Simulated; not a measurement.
## Charge state +1 of V_Rh in MgRh2O4 (Fd-3m)

Aim: the structure, spin and electronic states of V_Rh in MgRh2O4 (Fd-3m) with charge +1. The model is a cell of 56 host atoms with 1 Rh taken out.

Program: an electronic-structure code. Level of theory: plane-wave PAW DFT, PBEsol; relaxation and single points of a defect supercell at fixed charge in a uniform background. Results are calculated unless marked as measured.

## Step 1: Set-up

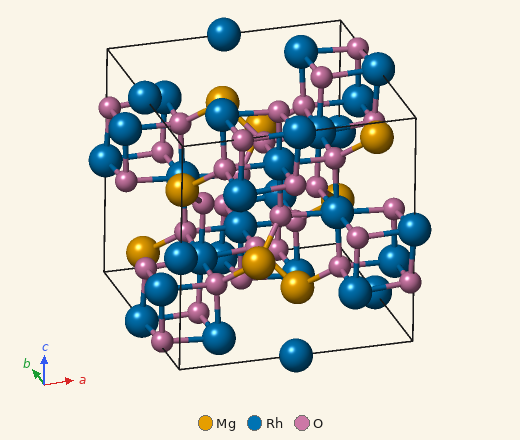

The starting structure, seen slightly off an axis (magnesium orange, rhodium blue, oxygen pink). Bonds to atoms that aren't drawn are left out. Some periodic images of atoms are drawn too.

The cell holds 55 atoms: 8 Mg, 15 Rh and 32 O. Its edges and angles: a = 8.527 Å, b = 8.527 Å, c = 8.527 Å, α = 90.0°, β = 90.0°, γ = 90.0°. It derives from MgRh2O4 (space group Fd-3m). Nearest the centre at fractional (0.375, 0.125, 0.375): O41 at 2.04 Å, O44 at 2.04 Å, O54 at 2.04 Å, O36 at 2.04 Å, O28 at 2.04 Å, O32 at 2.04 Å, Rh10 at 3.01 Å, Rh16 at 3.01 Å. The cell carries charge +1.

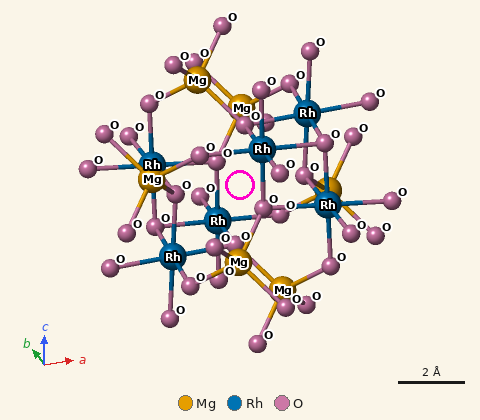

The atoms within 5 Å of the centre. A ring marks the centre wherever it is empty.

The host's dielectric constants go in as inputs: 7.23 for the electrons alone, 10.77 with the ions, computed on the host (DFPT, PBEsol).

The cell's shortest repeat is 8.5 Å.

## Step 2: Relaxation, PBEsol

Random displacements of about 0.05 Å break the site symmetry at the start, so that the relaxation can reach a distorted minimum if there is one. Forces are taken at the zone centre alone. The cell holds 1 electron fewer than the neutral one, with a uniform background that keeps it neutral on the whole.

A first try with fixed occupations did not converge (60 cycles in all, 14 s). This run has a Fermi–Dirac width of 0.01 eV.

qp1.relax_smeared/input.yaml reads:

```yaml
crystal:
  lattice:
    - [8.52662362, 0.0, 0.0]
    - [0.0, 8.52662362, 0.0]
    - [0.0, 0.0, 8.52662362]
  atoms:
    - { symbol: Mg, position: [0.25, 0.25, 0.75] }
    - { symbol: Mg, position: [0.25, 0.75, 0.25] }
    - { symbol: Mg, position: [0.75, 0.25, 0.25] }
    - { symbol: Mg, position: [0.75, 0.75, 0.75] }
    - { symbol: Mg, position: [0.0, 0.0, 0.5] }
    - { symbol: Mg, position: [0.0, 0.5, 0.0] }
    - { symbol: Mg, position: [0.5, 0.0, 0.0] }
    - { symbol: Mg, position: [0.5, 0.5, 0.5] }
    - { symbol: Rh, position: [0.375, 0.375, 0.125] }
    - { symbol: Rh, position: [0.375, 0.875, 0.625] }
    - { symbol: Rh, position: [0.875, 0.375, 0.625] }
    - { symbol: Rh, position: [0.875, 0.875, 0.125] }
    - { symbol: Rh, position: [0.375, 0.625, 0.875] }
    - { symbol: Rh, position: [0.875, 0.125, 0.875] }
    - { symbol: Rh, position: [0.875, 0.625, 0.375] }
    - { symbol: Rh, position: [0.125, 0.375, 0.375] }
    - { symbol: Rh, position: [0.125, 0.875, 0.875] }
    - { symbol: Rh, position: [0.625, 0.375, 0.875] }
    - { symbol: Rh, position: [0.625, 0.875, 0.375] }
    - { symbol: Rh, position: [0.125, 0.125, 0.125] }
    - { symbol: Rh, position: [0.125, 0.625, 0.625] }
    - { symbol: Rh, position: [0.625, 0.125, 0.625] }
    - { symbol: Rh, position: [0.625, 0.625, 0.125] }
    - { symbol: O, position: [0.11403531, 0.38596469, 0.61403531] }
    - { symbol: O, position: [0.11403531, 0.88596469, 0.11403531] }
    - { symbol: O, position: [0.61403531, 0.38596469, 0.11403531] }
    - { symbol: O, position: [0.61403531, 0.88596469, 0.61403531] }
    - { symbol: O, position: [0.13596469, 0.13596469, 0.36403531] }
    - { symbol: O, position: [0.13596469, 0.63596469, 0.86403531] }
    - { symbol: O, position: [0.63596469, 0.13596469, 0.86403531] }
    - { symbol: O, position: [0.63596469, 0.63596469, 0.36403531] }
    - { symbol: O, position: [0.36403531, 0.36403531, 0.36403531] }
    - { symbol: O, position: [0.36403531, 0.86403531, 0.86403531] }
    - { symbol: O, position: [0.86403531, 0.36403531, 0.86403531] }
    - { symbol: O, position: [0.86403531, 0.86403531, 0.36403531] }
    - { symbol: O, position: [0.36403531, 0.13596469, 0.13596469] }
    - { symbol: O, position: [0.36403531, 0.63596469, 0.63596469] }
    - { symbol: O, position: [0.86403531, 0.13596469, 0.63596469] }
    - { symbol: O, position: [0.86403531, 0.63596469, 0.13596469] }
    - { symbol: O, position: [0.38596469, 0.38596469, 0.88596469] }
    - { symbol: O, position: [0.38596469, 0.88596469, 0.38596469] }
    - { symbol: O, position: [0.88596469, 0.38596469, 0.38596469] }
    - { symbol: O, position: [0.88596469, 0.88596469, 0.88596469] }
    - { symbol: O, position: [0.38596469, 0.11403531, 0.61403531] }
    - { symbol: O, position: [0.38596469, 0.61403531, 0.11403531] }
    - { symbol: O, position: [0.88596469, 0.11403531, 0.11403531] }
    - { symbol: O, position: [0.88596469, 0.61403531, 0.61403531] }
    - { symbol: O, position: [0.13596469, 0.36403531, 0.13596469] }
    - { symbol: O, position: [0.13596469, 0.86403531, 0.63596469] }
    - { symbol: O, position: [0.63596469, 0.36403531, 0.63596469] }
    - { symbol: O, position: [0.63596469, 0.86403531, 0.13596469] }
    - { symbol: O, position: [0.11403531, 0.11403531, 0.88596469] }
    - { symbol: O, position: [0.11403531, 0.61403531, 0.38596469] }
    - { symbol: O, position: [0.61403531, 0.11403531, 0.38596469] }
    - { symbol: O, position: [0.61403531, 0.61403531, 0.88596469] }
  host:
    repeats: [1, 1, 1]
    atoms:
      - { symbol: Mg, position: [0.25, 0.25, 0.75] }
      - { symbol: Mg, position: [0.25, 0.75, 0.25] }
      # ... 54 more atoms of the perfect host
total_charge: 1
basis:
  ecutwfc: 420
  xc_grid: 2
hamiltonian:
  xc: pbesol
kpoints:
  mp_grid: { grid: [1, 1, 1] }
scf:
  occupations: { method: fermi_dirac, width: 0.01 }
  max_iter: 60
output:
  forces: true
  charged_corrections:
    epsilon: 7.23
    static_epsilon: 10.77
    defect_position: [0.375, 0.125, 0.375]
relax:
  f_tol: 0.02
  max_steps: 80
  random_displacement: { amplitude: 0.05, seed: 7331 }
checkpoint:
  write: "../qp1.relax_smeared.run"
  compress: false
  write_wavefunctions: true
  write_every: 100000
```

The run is started by

```console
> dft run input.yaml --threads 4 --pin off --max-ram 6594MiB --backend cpu --events-out ev --progress --plain --runs-dir out
```

Numbers of over 12 decimals in the logs are rounded to 6 here.

The log of the run:

```text
[... repeated set-up lines and file paths are left out, and long positions are rounded to six places ...]
Engine: dft, aarch64-unknown-linux-gnu
Pseudopotentials: kind: paw
Pseudopotential: Mg, paw, valence charge 10, recommended cutoff 420 eV (normal), Mg.paw
Pseudopotential: Rh, paw, valence charge 17, recommended cutoff 420 eV (normal), Rh.paw
Pseudopotential: O, paw, valence charge 6, recommended cutoff 420 eV (normal), O.paw
Functional definition: PBEsol
  exchange = pbesol_x
  correlation = pbesol_c
Crystal: 55 atoms, lattice volume = 619.914 Å³
Basis set: ecut = 420 eV, 12149 PW (Γ), exchange–correlation on 120×120×120 points (8 copies of the dense FFT grid, shifted against one another)
Bands: 318, of which v1, the nominal top of the filled ones, is band 263 counted from 1 (262 counted from 0)
Symmetry: 1 space group operations
k-points: 1
Non-local potential: Mg, projectors of the file, l = 0: 3, l = 1: 2, l = 2: 1
Non-local potential: Rh, projectors of the file, l = 0: 3, l = 1: 2, l = 2: 2, l = 3: 1
Non-local potential: O, projectors of the file, l = 0: 2, l = 1: 2, l = 2: 1
PAW form: soft (Blöchl's): semilocal exchange-correlation on the pseudo side does not see the compensation charge
PAW frozen core: Mg, regenerated for the run's functional, and the local potential with it (the file was generated under x = pbe(κ = 0.804, μ = 0.219515), c = pbe(β = 0.066725))
PAW frozen core: Rh, regenerated for the run's functional, and the local potential with it (the file was generated under x = pbe(κ = 0.804, μ = 0.219515), c = pbe(β = 0.066725))
PAW frozen core: O, regenerated for the run's functional, and the local potential with it (the file was generated under x = pbe(κ = 0.804, μ = 0.219515), c = pbe(β = 0.066725))
PAW one-centre angular grid: Mg, 110 points (default); XC on 64 Gauss nodes
PAW one-centre angular grid: Rh, 590 points (default); XC on 64 Gauss nodes
PAW one-centre angular grid: O, 110 points (default); XC on 64 Gauss nodes
Initial density: superposition of atomic densities (neutral atoms scaled as one to the charged cell's electrons: chi_scale 0, normalization atom), corrected by the library's trained network
Initial wavefunctions: pseudopotential atomic-orbital guess
Functional: x = pbesol(κ = 0.804, μ = 0.123457), c = pbesol(β = 0.046)
SCF iter   1: F=—  HF=-128322.242353 eV  |F-HF|=—  |Δ(HF+E_count)|=         —  Δρ=2.54e-2  dr2=4.80e0  ethr=1.77e-3  ⟨swp⟩=6.0  Hψ=1025  notcnv=0  defer=44
preconditioner: auto → LDOS  [insulator: Δε(μ)=0.032 eV  Ē_g=10.502 eV  σ=0.010 eV  W_gap=0.66  n_scr=178 (ndim 8)  ℏωp=27.6 eV  f_vac=0.081  D(μ)=63.72/eV (n_scr^D=846)  ε∞_Penn≈7.9  β→1.0]
SCF iter   2: F=—  HF=-128321.946378 eV  |F-HF|=—  |Δ(HF+E_count)|=   2.96e-1  Δρ=2.34e-2  dr2=2.81e0  ethr=9.13e-4  ⟨swp⟩=2.0  Hψ=373  notcnv=0  defer=47
SCF iter   3: F=—  HF=-128321.816937 eV  |F-HF|=—  |Δ(HF+E_count)|=   1.29e-1  Δρ=1.01e-2  dr2=7.98e-1  ethr=5.33e-4  ⟨swp⟩=2.0  Hψ=278  notcnv=0  defer=47
SCF iter   4: F=—  HF=-128321.796172 eV  |F-HF|=—  |Δ(HF+E_count)|=   2.08e-2  Δρ=7.57e-3  dr2=3.75e-1  ethr=1.52e-4  ⟨swp⟩=2.0  Hψ=278  notcnv=0  defer=47
SCF iter   5: F=—  HF=-128321.778963 eV  |F-HF|=—  |Δ(HF+E_count)|=   1.72e-2  Δρ=2.93e-3  dr2=4.70e-2  ethr=7.14e-5  ⟨swp⟩=2.0  Hψ=278  notcnv=0  defer=47
SCF iter   6: F=—  HF=-128321.778025 eV  |F-HF|=—  |Δ(HF+E_count)|=   9.37e-4  Δρ=1.92e-3  dr2=3.13e-2  ethr=8.94e-6  ⟨swp⟩=2.0  Hψ=278  notcnv=0  defer=47
SCF iter   7: F=—  HF=-128321.777535 eV  |F-HF|=—  |Δ(HF+E_count)|=   4.91e-4  Δρ=1.39e-3  dr2=1.77e-2  ethr=5.95e-6  ⟨swp⟩=1.0  Hψ=271  notcnv=0  defer=47
SCF iter   8: F=—  HF=-128321.777035 eV  |F-HF|=—  |Δ(HF+E_count)|=   5.00e-4  Δρ=1.17e-3  dr2=1.04e-2  ethr=3.37e-6  ⟨swp⟩=1.0  Hψ=271  notcnv=0  defer=47
SCF iter   9: F=—  HF=-128321.776473 eV  |F-HF|=—  |Δ(HF+E_count)|=   5.62e-4  Δρ=6.83e-4  dr2=3.53e-3  ethr=1.97e-6  ⟨swp⟩=1.0  Hψ=271  notcnv=0  defer=47
SCF iter  10: F=—  HF=-128321.774809 eV  |F-HF|=—  |Δ(HF+E_count)|=   1.66e-3  Δρ=4.42e-4  dr2=1.56e-3  ethr=6.70e-7  ⟨swp⟩=1.0  Hψ=318  notcnv=0  defer=47
SCF iter  11: F=—  HF=-128321.774752 eV  |F-HF|=—  |Δ(HF+E_count)|=   5.65e-5  Δρ=2.91e-4  dr2=7.46e-4  ethr=2.97e-7  ⟨swp⟩=1.0  Hψ=271  notcnv=0  defer=47
SCF iter  12: F=—  HF=-128321.774723 eV  |F-HF|=—  |Δ(HF+E_count)|=   2.97e-5  Δρ=2.38e-4  dr2=3.65e-4  ethr=1.42e-7  ⟨swp⟩=1.0  Hψ=271  notcnv=0  defer=47
SCF iter  13: F=—  HF=-128321.774702 eV  |F-HF|=—  |Δ(HF+E_count)|=   2.09e-5  Δρ=1.50e-4  dr2=1.50e-4  ethr=6.95e-8  ⟨swp⟩=1.0  Hψ=271  notcnv=0  defer=47
SCF iter  14: F=—  HF=-128321.774697 eV  |F-HF|=—  |Δ(HF+E_count)|=   4.98e-6  Δρ=9.80e-5  dr2=7.99e-5  ethr=2.84e-8  ⟨swp⟩=1.0  Hψ=271  notcnv=0  defer=47
SCF iter  15: F=—  HF=-128321.774694 eV  |F-HF|=—  |Δ(HF+E_count)|=   2.64e-6  Δρ=7.38e-5  dr2=4.67e-5  ethr=1.52e-8  ⟨swp⟩=1.0  Hψ=271  notcnv=0  defer=47
SCF iter  16: F=—  HF=-128321.774693 eV  |F-HF|=—  |Δ(HF+E_count)|=   1.08e-6  Δρ=5.49e-5  dr2=2.62e-5  ethr=8.88e-9  ⟨swp⟩=1.0  Hψ=271  notcnv=0  defer=47
SCF iter  17: F=—  HF=-128321.774692 eV  |F-HF|=—  |Δ(HF+E_count)|=   7.43e-7  Δρ=4.21e-5  dr2=1.43e-5  ethr=4.98e-9  ⟨swp⟩=1.0  Hψ=271  notcnv=0  defer=47
SCF iter  18: F=-128321.774686 eV  HF=-128321.774692 eV  |F-HF|=5.98e-6  |Δ(HF+E_count)|=   4.15e-7  Δρ=2.88e-5  dr2=7.00e-6  ethr=1.90e-9  ⟨swp⟩=3.0  Hψ=717  notcnv=0
SCF 1 converged in 18 iterations: F = -128321.774686 eV  dr2 = 7.00e-6
  greatest PAW one-centre occupation: 1.000 electrons in one spin orbital (limit 2), on the Mg atom at site 5 (counted from 0), in its partial waves of l = 0
relax step   1: F+E_penalty+E_count = -128321.77468595 eV  Δ(F+E_penalty+E_count) = +0.000e0 eV  max|allowed force component| = 3.384e0 eV/Å  Δτ_max = 0.0000 Å  (18 SCF iters, dr2 threshold 1.00e-5 eV, accepted)
[... the SCF cycles and remarks between the steps are left out from here to the last step ...]
relax step   2: F+E_penalty+E_count = -128324.27714261 eV  Δ(F+E_penalty+E_count) = -2.502e0 eV  max|allowed force component| = 1.134e0 eV/Å  Δτ_max = 0.1950 Å  (12 SCF iters, dr2 threshold 1.00e-4 eV, accepted)
relax step   3: F+E_penalty+E_count = -128324.69150383 eV  Δ(F+E_penalty+E_count) = -4.144e-1 eV  max|allowed force component| = 5.159e-1 eV/Å  Δτ_max = 0.1791 Å  (10 SCF iters, dr2 threshold 8.04e-5 eV, accepted)
relax step   4: F+E_penalty+E_count = -128324.77493861 eV  Δ(F+E_penalty+E_count) = -8.343e-2 eV  max|allowed force component| = 8.902e-2 eV/Å  Δτ_max = 0.0399 Å  (9 SCF iters, dr2 threshold 2.99e-5 eV, accepted)
[...]
relax step  14: F+E_penalty+E_count = -128324.78065186 eV  Δ(F+E_penalty+E_count) = +1.543e-3 eV  max|allowed force component| = 4.887e-2 eV/Å  Δτ_max = 0.0185 Å  (14 SCF iters, rejected (line search))
relax step  15: F+E_penalty+E_count = -128324.78244738 eV  Δ(F+E_penalty+E_count) = -2.529e-4 eV  max|allowed force component| = 7.275e-3 eV/Å  Δτ_max = 0.0033 Å  (15 SCF iters, accepted)
relax step  16: F+E_penalty+E_count = -128324.77559475 eV  Δ(F+E_penalty+E_count) = +6.853e-3 eV  max|allowed force component| = 7.995e-2 eV/Å  Δτ_max = 0.0248 Å  (14 SCF iters, rejected (line search))
relax step  17: F+E_penalty+E_count = -128324.78262272 eV  Δ(F+E_penalty+E_count) = -1.753e-4 eV  max|allowed force component| = 1.092e-2 eV/Å  Δτ_max = 0.0022 Å  (15 SCF iters, accepted)
relax step  18: F+E_penalty+E_count = -128324.78280132 eV  Δ(F+E_penalty+E_count) = -1.786e-4 eV  max|allowed force component| = 2.348e-2 eV/Å  Δτ_max = 0.0123 Å  (13 SCF iters, accepted)
relax step  19: F+E_penalty+E_count = -128324.77383381 eV  Δ(F+E_penalty+E_count) = +8.968e-3 eV  max|allowed force component| = 1.351e-1 eV/Å  Δτ_max = 0.0188 Å  (13 SCF iters, dr2 threshold 5.51e-7 eV, rejected (line search))
relax step  20: F+E_penalty+E_count = -128324.78338214 eV  Δ(F+E_penalty+E_count) = -5.808e-4 eV  max|allowed force component| = 1.482e-2 eV/Å  Δτ_max = 0.0058 Å  (13 SCF iters, accepted)
relax step  21: F+E_penalty+E_count = -128324.78359573 eV  Δ(F+E_penalty+E_count) = -2.136e-4 eV  max|allowed force component| = 2.663e-2 eV/Å  Δτ_max = 0.0040 Å  (12 SCF iters, accepted)
SCF iter   1: F=—  HF=-128324.785358 eV  |F-HF|=—  |Δ(HF+E_count)|=         —  Δρ=1.37e-3  dr2=5.26e-3  ethr=8.03e-6  ⟨swp⟩=4.0  Hψ=633  notcnv=0  defer=47
SCF iter   2: F=—  HF=-128324.785223 eV  |F-HF|=—  |Δ(HF+E_count)|=   1.35e-4  Δρ=9.25e-4  dr2=2.22e-3  ethr=1.00e-6  ⟨swp⟩=2.0  Hψ=591  notcnv=0  defer=47
SCF iter   3: F=—  HF=-128324.784904 eV  |F-HF|=—  |Δ(HF+E_count)|=   3.19e-4  Δρ=2.92e-4  dr2=6.38e-4  ethr=4.22e-7  ⟨swp⟩=2.0  Hψ=522  notcnv=0  defer=47
SCF iter   4: F=—  HF=-128324.784849 eV  |F-HF|=—  |Δ(HF+E_count)|=   5.44e-5  Δρ=1.28e-4  dr2=1.77e-4  ethr=1.21e-7  ⟨swp⟩=1.0  Hψ=271  notcnv=0  defer=47
SCF iter   5: F=—  HF=-128324.784934 eV  |F-HF|=—  |Δ(HF+E_count)|=   8.53e-5  Δρ=6.04e-5  dr2=4.59e-5  ethr=3.37e-8  ⟨swp⟩=1.0  Hψ=271  notcnv=0  defer=47
SCF iter   6: F=—  HF=-128324.783705 eV  |F-HF|=—  |Δ(HF+E_count)|=   1.23e-3  Δρ=3.30e-5  dr2=1.13e-5  ethr=8.73e-9  ⟨swp⟩=2.0  Hψ=408  notcnv=0  defer=47
SCF iter   7: F=—  HF=-128324.783704 eV  |F-HF|=—  |Δ(HF+E_count)|=   4.48e-7  Δρ=1.97e-5  dr2=3.68e-6  ethr=2.16e-9  ⟨swp⟩=1.0  Hψ=271  notcnv=0  defer=47
SCF iter   8: F=—  HF=-128324.783704 eV  |F-HF|=—  |Δ(HF+E_count)|=   1.34e-7  Δρ=1.11e-5  dr2=1.10e-6  ethr=6.99e-10  ⟨swp⟩=1.0  Hψ=271  notcnv=0  defer=47
SCF iter   9: F=—  HF=-128324.783704 eV  |F-HF|=—  |Δ(HF+E_count)|=   2.49e-8  Δρ=6.29e-6  dr2=3.35e-7  ethr=2.09e-10  ⟨swp⟩=1.0  Hψ=271  notcnv=0  defer=47
SCF iter  10: F=—  HF=-128324.783704 eV  |F-HF|=—  |Δ(HF+E_count)|=   1.96e-8  Δρ=4.07e-6  dr2=1.58e-7  ethr=6.36e-11  ⟨swp⟩=1.0  Hψ=271  notcnv=0  defer=47
SCF iter  11: F=-128324.783704 eV  HF=-128324.783704 eV  |F-HF|=6.05e-8  |Δ(HF+E_count)|=   8.41e-9  Δρ=2.92e-6  dr2=6.95e-8  ethr=1.90e-11  ⟨swp⟩=3.0  Hψ=808  notcnv=0
SCF 22 converged in 11 iterations: F = -128324.783704 eV  dr2 = 6.95e-8
relax step  22: F+E_penalty+E_count = -128324.78370423 eV  Δ(F+E_penalty+E_count) = -1.085e-4 eV  max|allowed force component| = 7.441e-3 eV/Å  Δτ_max = 0.0029 Å  (11 SCF iters, accepted)
NSCF: frozen V_eff on 1 k-points
the band table was solved once a step of the walk had ended and its energy, with any forces and stress, was formed, with the checks that follow a solve (1162 applications of the Hamiltonian). They found nothing against the state; [...]
SCF converged after 11 iterations
Free energy (F): -128324.783704 eV
Harris-Foulkes:  -128324.783704 eV  (|F-HF|=6.05e-8)
Internal energy: -128324.767791 eV  (E = F + TS)
E sigma→0 (E₀):  -128324.775747 eV
Entropy (-TS):   -0.015914 eV (-0.289 meV/atom)
Fermi energy:    11.418669 eV
--- Per-component energies (eV) ---
  E_band       = -5998.482251
  E_kinetic    = 14769.292817
  E_local      = -59625.908368  (includes V_loc(G=0)·N_el)
  E_nonlocal   = 7671.608891
  E_hartree    = 22011.824158
  E_xc         = -5839.100828
  E_vxc        = -7418.713511  (∫ρ·V_xc dr)
  E_paw        = -59976.912382  (= ΣΔE_a)
  E_vpaw       = -5418.505983  (= ΣTr[D̂ρ^β])
  E_aug_tail   = 0.095298  (compensation charges beyond the density's cutoff)
  E_ewald      = -47341.410484
  E_core_change = 5.743107  (= ΣΔE_core)
  E_smearing   = -0.015914  (= −TS)
  E_closure    = -0.000000  (closes the sum)
  E_deformation_potential = 18.072507  (in the stress; not in F)
  Σ components = -128324.783704   (vs F -128324.783704, Δ=0.00e0)
--- Forces (eV/Å), atoms counted from 1 ---
  atom   1  Mg    -0.00144097     0.00060168     0.00149858
  atom   2  Mg    -0.00066412    -0.00274581    -0.00065831
  [... 7 atoms left out ...]
  atom  10  Rh     0.00593234     0.00118445    -0.00098619
  [... 5 atoms left out ...]
  atom  16  Rh    -0.00143141    -0.00613123    -0.00744062
  [... 2 atoms left out ...]
  atom  19  Rh    -0.00000009    -0.00149037    -0.00419550
  atom  20  Rh    -0.00180038     0.00513254     0.00584637
  [... 7 atoms left out ...]
  atom  28  O     -0.00011522     0.00161313     0.00013254
  [... 3 atoms left out ...]
  atom  32  O      0.00053053    -0.00190371    -0.00383977
  [... 3 atoms left out ...]
  atom  36  O      0.00040436     0.00338607     0.00138878
  [... 4 atoms left out ...]
  atom  41  O     -0.00171999     0.00123966     0.00315830
  [... 2 atoms left out ...]
  atom  44  O     -0.00175043    -0.00288390    -0.00100161
  [... 9 atoms left out ...]
  atom  54  O     -0.00221109    -0.00104028     0.00155393
  [... 1 atom left out ...]
  max |Σ_I F_I| component: 7.87e-6 eV/Å
--- Charged-cell corrections in eV (Makov–Payne, q = +1.000 e, ε = 10.770) ---
  F (periodic)     = -128324.783704  (uncorrected; the corrections below are reported, never added to it)
  E_corr1          = +0.222451  (monopole, q²α_M/2εL)
  F Makov-Payne    = -128324.561253  (F + E_corr1; no measured alignment; for a localised charge, not one spread in a band: unchecked)
  no potential alignment in this run, which stands beside a crystal: run the host's input off dft write-host-input, and read the two finished runs by dft place-levels (neither reads a slab, a wire or a sheet, whose cell leaves a vacuum)
--- Band table (eV) ---
  k-point 0: bands = ["-67.6997", "-67.6953", "-67.6563", "-67.6513", [... 310 left out ...] "19.0185", "19.7585", "19.7610", "19.8223"]
--- Relaxed structure (22 steps of the walk, 17 accepted, 0 SCFs on fresh bases) ---
  F+E_penalty+E_count = -128324.78370423 eV   max|allowed force component| = 7.441e-3 eV/Å
  atoms:
    - { symbol: Mg, position: [0.253141, 0.247629, 0.751113] }
    - { symbol: Mg, position: [0.253167, 0.747686, 0.251130] }
    [... 7 atoms left out ...]
    - { symbol: Rh, position: [0.375539, 0.878438, 0.620276] }
    [... 5 atoms left out ...]
    - { symbol: Rh, position: [0.126475, 0.373683, 0.373374] }
    [... 2 atoms left out ...]
    - { symbol: Rh, position: [0.624694, 0.875050, 0.375345] }
    - { symbol: Rh, position: [0.126561, 0.125402, 0.125162] }
    [... 7 atoms left out ...]
    - { symbol: O, position: [0.112928, 0.146524, 0.352303] }
    [... 3 atoms left out ...]
    - { symbol: O, position: [0.352858, 0.390186, 0.353462] }
    [... 3 atoms left out ...]
    - { symbol: O, position: [0.352932, 0.145306, 0.108601] }
    [... 4 atoms left out ...]
    - { symbol: O, position: [0.398241, 0.859048, 0.394962] }
    [... 2 atoms left out ...]
    - { symbol: O, position: [0.398171, 0.103741, 0.639686] }
    [... 9 atoms left out ...]
    - { symbol: O, position: [0.639030, 0.102014, 0.396635] }
    [... 1 atom left out ...]
```

The job ended after 1.8 min (4 threads of Arm Neoverse V2, shared host; peak memory 0.95 GiB; 6.8 min of CPU time).

(Part 1 of 2 ends here.)

[Logs are printed without paths, hosts, clocks, repeated set-up lines and the standing remarks that a program may print on its own settings, such as how far it seeks lower states.]

[Hosts, paths, dates, database ids (printed as entryN), source tags and the programs' standing remarks are cut or masked in the printed files.]

[A defect's name tells the site on which it was built; relaxed atoms can leave that site.]

[For some hosts the program warned that the k-mesh of the response run may be too coarse for force constants and the static dielectric constant; such warnings are not shown here.]
